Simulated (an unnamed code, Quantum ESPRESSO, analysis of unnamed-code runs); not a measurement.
# Li_i (8-fold void) in Li2O (Fm-3m): levels and formation energies

At which Fermi levels does Li_i (8-fold void) in Li2O (Fm-3m) change its charge? Model: a cell of 81 host atoms with 1 Li put in.

Calculated with the unnamed code; plane-wave PAW DFT, PBEsol.

## 1. Set-up

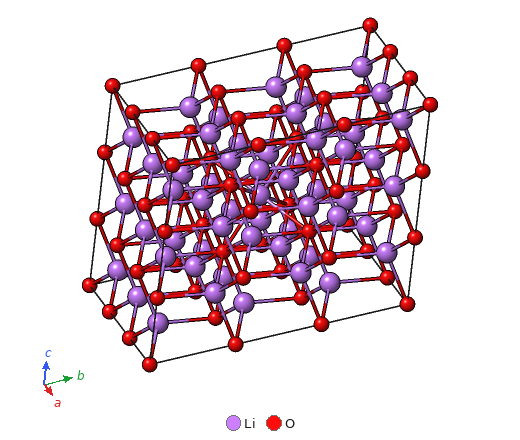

The cell as given, slightly off an axis (lithium purple, oxygen red). Some periodic images of atoms are drawn too.

The cell holds 82 atoms: 55 Li and 27 O. Cell: a = 9.719 Å, b = 9.719 Å, c = 9.719 Å, α = 60.0°, β = 60.0°, γ = 60.0°. It derives from Li2O (space group Fm-3m). Nearest the centre at fractional (0.167, 0.833, 0.833): Li82 at 0.00 Å, Li16 at 1.98 Å, Li22 at 1.98 Å, Li26 at 1.98 Å, Li53 at 1.98 Å, Li25 at 1.98 Å, Li8 at 1.98 Å, Li20 at 1.98 Å.

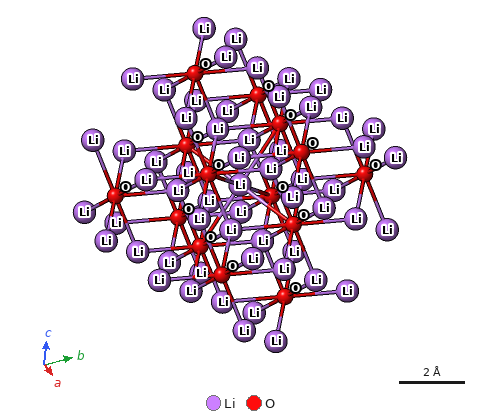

The atoms within 5 Å of the centre.

Coordinates:

```xyz
82
Lattice="0.0000 6.8726 6.8726 6.8726 0.0000 6.8726 6.8726 6.8726 0.0000" Properties=species:S:1:pos:R:3 pbc="T T T"
Li    3.4363    3.4363    3.4363
Li    1.1454    1.1454    1.1454
O     0.0000    0.0000    0.0000
Li    5.7272    5.7272    3.4363
Li    3.4363    3.4363    1.1454
O     2.2909    2.2909    0.0000
Li    8.0180    8.0180    3.4363
Li    5.7272    5.7272    1.1454
O     4.5817    4.5817    0.0000
Li    5.7272    3.4363    5.7272
Li    3.4363    1.1454    3.4363
O     2.2909    0.0000    2.2909
Li    8.0180    5.7272    5.7272
Li    5.7272    3.4363    3.4363
O     4.5817    2.2909    2.2909
Li   10.3089    8.0180    5.7272
Li    8.0180    5.7272    3.4363
O     6.8726    4.5817    2.2909
Li    8.0180    3.4363    8.0180
Li    5.7272    1.1454    5.7272
O     4.5817    0.0000    4.5817
Li   10.3089    5.7272    8.0180
Li    8.0180    3.4363    5.7272
O     6.8726    2.2909    4.5817
Li   12.5997    8.0180    8.0180
Li   10.3089    5.7272    5.7272
O     9.1634    4.5817    4.5817
Li    3.4363    5.7272    5.7272
Li    1.1454    3.4363    3.4363
O     0.0000    2.2909    2.2909
Li    5.7272    8.0180    5.7272
Li    3.4363    5.7272    3.4363
O     2.2909    4.5817    2.2909
Li    8.0180   10.3089    5.7272
Li    5.7272    8.0180    3.4363
O     4.5817    6.8726    2.2909
Li    5.7272    5.7272    8.0180
Li    3.4363    3.4363    5.7272
O     2.2909    2.2909    4.5817
Li    8.0180    8.0180    8.0180
Li    5.7272    5.7272    5.7272
O     4.5817    4.5817    4.5817
Li   10.3089   10.3089    8.0180
Li    8.0180    8.0180    5.7272
O     6.8726    6.8726    4.5817
Li    8.0180    5.7272   10.3089
Li    5.7272    3.4363    8.0180
O     4.5817    2.2909    6.8726
Li   10.3089    8.0180   10.3089
Li    8.0180    5.7272    8.0180
O     6.8726    4.5817    6.8726
Li   12.5997   10.3089   10.3089
Li   10.3089    8.0180    8.0180
O     9.1634    6.8726    6.8726
Li    3.4363    8.0180    8.0180
Li    1.1454    5.7272    5.7272
O     0.0000    4.5817    4.5817
Li    5.7272   10.3089    8.0180
Li    3.4363    8.0180    5.7272
O     2.2909    6.8726    4.5817
Li    8.0180   12.5997    8.0180
Li    5.7272   10.3089    5.7272
O     4.5817    9.1634    4.5817
Li    5.7272    8.0180   10.3089
Li    3.4363    5.7272    8.0180
O     2.2909    4.5817    6.8726
Li    8.0180   10.3089   10.3089
Li    5.7272    8.0180    8.0180
O     4.5817    6.8726    6.8726
Li   10.3089   12.5997   10.3089
Li    8.0180   10.3089    8.0180
O     6.8726    9.1634    6.8726
Li    8.0180    8.0180   12.5997
Li    5.7272    5.7272   10.3089
O     4.5817    4.5817    9.1634
Li   10.3089   10.3089   12.5997
Li    8.0180    8.0180   10.3089
O     6.8726    6.8726    9.1634
Li   12.5997   12.5997   12.5997
Li   10.3089   10.3089   10.3089
O     9.1634    9.1634    9.1634
Li   11.4543    6.8726    6.8726
```

Screening for the image-charge correction: ε∞ = 2.94, ε0 = 7.43, from a response run on this crystal (DFPT, PBEsol, ph.x of Quantum ESPRESSO) at that run's own cell.

The cell's shortest repeat is 9.7 Å.

## 2. The unnamed code: the charge states

Each charge needs its own total energy at its own relaxed structure. The first state starts from small random displacements of the atoms near the defect, and the others from the structure of a charge already relaxed. A uniform background keeps charged cells neutral.

Method: plane-wave PAW DFT, PBEsol. One state in full; the table below says how the others differ.

File input.yaml:

```yaml
crystal:
  lattice:
    - [0.0, 6.8725859232, 6.8725859232]
    - [6.8725859232, 0.0, 6.8725859232]
    - [6.8725859232, 6.8725859232, 0.0]
  atoms:
    - { symbol: Li, position: [0.25, 0.25, 0.25] }
    - { symbol: Li, position: [0.0833333333, 0.0833333333, 0.0833333333] }
    - { symbol: O, position: [-0.0023595394, 0.0010680967, -0.0041180774] }
[... 4 atom lines left out ...]
    - { symbol: Li, position: [0.0790976244, 0.0888335559, 0.7479647907] }
[... 7 atom lines left out ...]
    - { symbol: Li, position: [0.2528101431, 0.5875186975, 0.9119346141] }
[... 3 atom lines left out ...]
    - { symbol: Li, position: [0.0804659833, 0.7493387056, 0.0807361733] }
[... 1 atom line left out ...]
    - { symbol: Li, position: [0.2488730959, 0.9155710585, 0.5795461368] }
[... 2 atom lines left out ...]
    - { symbol: Li, position: [0.2500082518, 0.9125002756, 0.9224149176] }
    - { symbol: Li, position: [0.0837307133, 0.7556049076, 0.7457059721] }
[... 21 atom lines left out ...]
    - { symbol: O, position: [0.3276129858, 0.666088622, 0.0030107349] }
[... 4 atom lines left out ...]
    - { symbol: Li, position: [0.4140525167, 0.7488531043, 0.7475384125] }
    - { symbol: O, position: [0.3290983752, 0.6722929346, 0.6670600697] }
[... 24 atom lines left out ...]
    - { symbol: Li, position: [0.9175348744, 0.914679848, 0.9123473018] }
[... 2 atom lines left out ...]
    - { symbol: Li, position: [0.1680359701, 0.8378794541, 0.8329139177] }
total_charge: -1
basis:
  ecutwfc: 420
  xc_grid: 2
hamiltonian:
  xc: pbesol
  pseudopotentials: { kind: paw, paw: { folder: soft_1 }, xc_functional: pbe }
kpoints:
  mp_grid: { grid: [1, 1, 1], shift: [0.25, 0.25, 0.25] }
scf:
  occupations: { method: fermi_dirac, width: 0.01 }
  max_iter: 200
output:
  forces: true
  eigenvalues: unsolved
  write_density: true
  write_potential: true
  volumetric_format: npy
relax:
  f_tol: 0.02
  max_steps: 70
```

Launch:

```
$ dft run input.yaml --threads 4 --pin off --max-ram 16015MiB --backend cpu --events-out ev --progress --plain --runs-dir out
```

Numbers of over 12 decimals in the logs are rounded to 6 here.

What it wrote:

```text
[... repeated set-up lines and file paths are left out, and long positions are rounded to six places ...]
settings of this run that can trade accuracy for cost: output.eigenvalues: unsolved. Do not mix this run's numbers with those of runs without the same settings; the input reference describes each key
The last accepted step is kept in <dir> (removed where the run ends without a failure and the disk answers)
Engine: dft, x86_64-unknown-linux-gnu
Pseudopotentials: kind: paw
Pseudopotential: Li, paw, valence charge 3, recommended cutoff 420 eV (normal), soft_1/Li.paw
Pseudopotential: O, paw, valence charge 6, recommended cutoff 420 eV (normal), soft_1/O.paw
Functional definition: PBEsol
  exchange = pbesol_x
  correlation = pbesol_c
Crystal: 82 atoms, lattice volume = 649.218 Å³
Basis set: ecut = 420 eV, 12627 PW (Γ), exchange–correlation on 144×144×144 points (8 copies of the dense FFT grid, shifted against one another)
Bands: 246, of which v1, the nominal top of the filled ones, is band 164 counted from 1 (163 counted from 0)
Symmetry: 1 space group operations
Space group: P1 (ITA 1), of the structure as read, at distance tolerance 8.7e-5 Å
k-points: 1
Non-local potential: Li, projectors of the file, l = 0: 3, l = 1: 2, l = 2: 1
Non-local potential: O, projectors of the file, l = 0: 2, l = 1: 2, l = 2: 1
PAW form: soft (Blöchl's): semilocal exchange-correlation on the pseudo side does not see the compensation charge
PAW frozen core: O, regenerated for the run's functional, and the local potential with it (the file was generated under x = pbe(κ = 0.804, μ = 0.219515), c = pbe(β = 0.066725))
[...]
atom  25  Li    -0.00437353     0.00063365    -0.00474129
  atom  26  Li    -0.00028911     0.00087015     0.00594820
  [... 26 atoms left out ...]
  atom  53  Li     0.00229000    -0.00587248     0.00033434
  atom  54  O      0.00419813     0.00146852     0.00020821
  [... 24 atoms left out ...]
  atom  79  Li    -0.00059692     0.00260316     0.00262623
  [... 2 atoms left out ...]
  atom  82  Li    -0.00765216    -0.00567713    -0.01045068
  max |Σ_I F_I| component: 1.36e-5 eV/Å
--- Band table (eV) ---
  k-point 0: bands = ["-40.7881", "-39.2925", "-39.2650", "-39.2622", [... 238 left out ...] "16.1098", "16.1187", "16.2113", "16.2342"]
--- Relaxed structure (10 steps of the walk, 7 accepted, 0 SCFs on fresh bases) ---
  F+E_penalty+E_count = -26377.43249888 eV   max|allowed force component| = 1.369e-2 eV/Å
  atoms:
    - { symbol: Li, position: [0.248883, 0.248718, 0.252300] }
    - { symbol: Li, position: [0.082918, 0.085907, 0.083108] }
    [... 5 atoms left out ...]
    - { symbol: Li, position: [0.079707, 0.102176, 0.740087] }
    [... 7 atoms left out ...]
    - { symbol: Li, position: [0.259085, 0.565148, 0.919832] }
    [... 3 atoms left out ...]
    - { symbol: Li, position: [0.073425, 0.746852, 0.101716] }
    [... 1 atom left out ...]
    - { symbol: Li, position: [0.253037, 0.926271, 0.564731] }
    [... 2 atoms left out ...]
    - { symbol: Li, position: [0.255698, 0.922935, 0.922535] }
    - { symbol: Li, position: [0.077259, 0.744340, 0.744074] }
    [... 26 atoms left out ...]
    - { symbol: Li, position: [0.435079, 0.740239, 0.746583] }
    - { symbol: O, position: [0.324906, 0.676817, 0.670701] }
    [... 24 atoms left out ...]
    - { symbol: Li, position: [0.898038, 0.920277, 0.925835] }
    [... 2 atoms left out ...]
    - { symbol: Li, position: [0.166819, 0.834071, 0.833349] }
settings of this run that can trade accuracy for cost: output.eigenvalues: unsolved. Do not mix this run's numbers with those of runs without the same settings; the input reference describes each key
[key lines of the parts left out:]
SCF converged after 7 iterations
Free energy (F): -26377.432499 eV
Fermi energy:    8.375613 eV
```

Wall time 39 s (4 threads of Intel Xeon Platinum 8488C (Sapphire Rapids), shared host); peak memory 1.3 GiB; 2.4 min of CPU time.

The runs, on 4 threads of Intel Xeon Platinum 8488C (Sapphire Rapids), shared host:

| charge | moment held (μB) | k-points | occupations | outcome | force calls | largest force component (eV/Å) | time |
| --- | --- | --- | --- | --- | --- | --- | --- |
| −1 | no spin | one point at (¼, ¼, ¼) | fixed | not converged | - | - | 22 s |
| −1 | no spin | one point at (¼, ¼, ¼) | 0.01 eV wide | converged | 10 | 0.014 | 39 s |
| +1 | no spin | one point at (¼, ¼, ¼) | fixed | converged | 4 | 0.012 | 14 s |
| 0 | 1 | one point at (¼, ¼, ¼) | fixed | converged | 3 | 0.018 | 26 s |

## 3. Corrections and levels

A charged cell interacts with its periodic copies and the background. The energy of a point charge, screened by the host's static dielectric constant, removes the leading part. The potential at far atoms (Gaussian weight of 0.7 Å), less the host's and less the model's, gives a shift, which enters times the charge.

The host is the defect-free supercell at the same k-points; band edges come from the unit cell, dense mesh. Chemical potentials: Li (bcc) and O (O2 molecule), in the same program.

unnamed code, by state, in eV:

```csv
charge,moment (μB),"energy over the host, electrons at the valence top",point-charge term,shift at far sites,its spread,correction
−1,0,-193.810,0.323,0.209,0.059,0.115
+1,0,-204.821,0.323,0.013,0.043,0.336
0,1,-199.323,0.000,0.112,0.042,0.000
```

Potentials at atomic sites for charge −1, some of the atoms:

```
atom  distance from the model charge, at the starting site (Å)  potential less the host's (eV)  point-charge model (eV)
Li26                                                     2.124                          -0.251                    0.295
Li22                                                     2.132                          -0.205                    0.291
 O21                                                     2.190                           0.007                    0.268
Li40                                                     3.808                           0.070                   -0.049
Li43                                                     3.811                           0.079                   -0.049
 Li4                                                     3.815                           0.081                   -0.049
Li50                                                     3.816                           0.049                   -0.049
Li70                                                     3.817                           0.045                   -0.050
 O39                                                     4.003                          -0.025                   -0.061
 O18                                                     4.007                          -0.025                   -0.061
Li14                                                     4.974                           0.153                   -0.090
 Li7                                                     4.991                           0.117                   -0.090
 O60                                                     5.100                           0.062                   -0.103
 O63                                                     5.121                          -0.026                   -0.102
Li41                                                     5.944                           0.091                   -0.134
Li37                                                     5.947                           0.091                   -0.134
 O69                                                     6.870                          -0.040                   -0.154
```

Levels between the charges obtained, the lowest state of each, in eV from the valence top:

```csv
level,corrected,uncorrected
(+1/0),5.162,5.498
(0/−1),5.628,5.513
```

Limit set by the element alone; other compounds of these elements are not counted. Chemical potentials from the elements' reference states: Li 0.00 eV, O -5.60 eV. Formation energy by charge state (Li-rich; gap 4.88 eV):

| charge | at valence top (eV) | at conduction bottom (eV) | correction included (eV) |
| --- | --- | --- | --- |
| +1 | -1.49 | 3.39 | 0.34 |
| 0 | 3.68 | 3.68 | 0.00 |
| −1 | 9.30 | 4.43 | 0.11 |

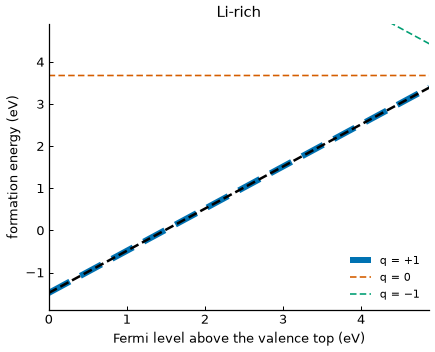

Formation energy against Fermi level; the thick line follows the lowest charge state.

Limit set by the element alone; other compounds of these elements are not counted. Chemical potentials from the elements' reference states: O 0.00 eV, Li -2.80 eV. Formation energy by charge state (O-rich; gap 4.88 eV):

```csv
charge,at valence top (eV),at conduction bottom (eV),correction included (eV)
+1,1.31,6.19,0.34
0,6.47,6.47,0.00
−1,12.10,7.23,0.11
```

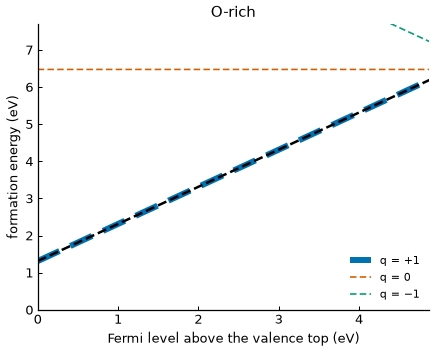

Formation energy against Fermi level; the thick line follows the lowest charge state.

## 4. Results

```
gap of the host                                                                                            : 4.88 eV
formation energy at charge plus 1, Fermi level at the valence top, the exchanged atoms from their elements : -1.49 eV
```

With the unnamed code, Li_i (8-fold void) has no stable level inside the gap between charges −1 and +1 (the lowest state changes at (+1/0) 5.16 and (0/−1) 5.63 eV), in a gap of 4.88 eV. The largest correction, 0.336 eV at charge +1, is 0.323 eV from the point charge and 0.013 eV from the shift. Of the steps between neighbouring charges, (+1/0) (5.16 eV) and (0/−1) (5.63 eV) lie outside the gap. Where such a step puts a carrier into a host band, it costs more at these k-points than at the band edge (no band-filling term is applied), and its value means little; where the carrier stays bound, the too small gap or a large relaxation puts the step outside. At charge 0 the farther half of the atoms holds 50 % of the site moments, so the unpaired carrier is spread over the cell. At charge −1 and 0 the highest filled level, taken at these k-points, reaches the height of the host's conduction bottom or passes it, so a bound state there is at best a resonance with the band. Under Li-rich conditions the lowest formation energy of the charges run is negative for Fermi levels from 0.00 to 1.49 eV. Where the chemical potentials rest on the O2 molecule, as in the limit rich in that element, it is taken at 0 K, with no correction of the binding and no zero-point energy. Limits: one k-point off the zone centre stands for the whole zone; the host was not tested for a distortion of lower energy; PBEsol makes the gap too small and tends to spread out bound carriers.

[Logs are printed without paths, hosts, clocks, repeated set-up lines and the standing remarks that a program may print on its own settings, such as how far it seeks lower states.]

[Hosts, paths, dates, database ids (printed as entryN), source tags and the programs' standing remarks are cut or masked in the printed files.]

[Where a table of states has a column of steps, it counts the stored structures, which are thinned; the runs took as many ionic steps or more.]

[For some hosts the program warned that the k-mesh of the response run may be too coarse for force constants and the static dielectric constant; such warnings are not shown here.]

[This study's Quantum ESPRESSO runs used version 7.5.]
